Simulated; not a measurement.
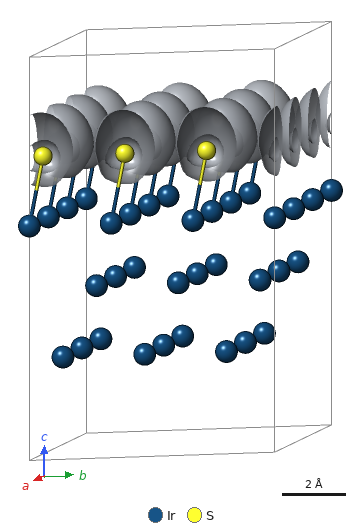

Figure 1: Ir3S (slab). Isosurface of the electron localisation function at 0.7 (grey), seen slightly off an axis. Only the valence region is drawn (cores and ρ < 0.01 e/Å³ removed). Sticks mark near contacts.

A point of a scan over the structure, not its minimum; not relaxed (largest force 1.0 eV/Å); computed without spin polarisation; PAW files of the earlier set (soft_1).

Theory: DFT PBE, scalar-relativistic, plane waves, PAW.

```
Ir S
1.0
     2.73676    0.00000    0.00000
    -1.36838    2.37010    0.00000
     0.00000    0.00000   19.84258
Ir S
3 1
Cartesian
  1.3684 0.7900 4.0001
  0.0000 1.5801 6.1712
  0.0000 0.0000 8.3426
  -0.2281 0.3950 10.5771
```

Describe the localisation domains.

The ELF exceeds this value in one region wrapped around S (its valence shell), counted in one cell of 4 atoms. Counts are for one cell; the picture repeats the cell along the surface. Along the contacts the grid gives the following. Ir–S (2.28 Å): the ELF peaks at about 0.85 in the valence shell of S, 0.7 Å from its nucleus, and is about 0.45 at the midpoint.

Does the calculation give a band gap?

It is gapless in this calculation (a metal or semimetal).

A run of the PBE relaxation behind this (4 atoms in its input) took 1.8 min of wall time on one thread of Intel Xeon Platinum 8259CL (Skylake/Cascade Lake), with a peak memory of 0.58 GiB. Command: `dft run input.yaml --threads 1 --pin off --max-ram 3072MiB --backend cpu --events-out ev --progress --plain --runs-dir out`. The host was shared with other jobs. The program was a development build.
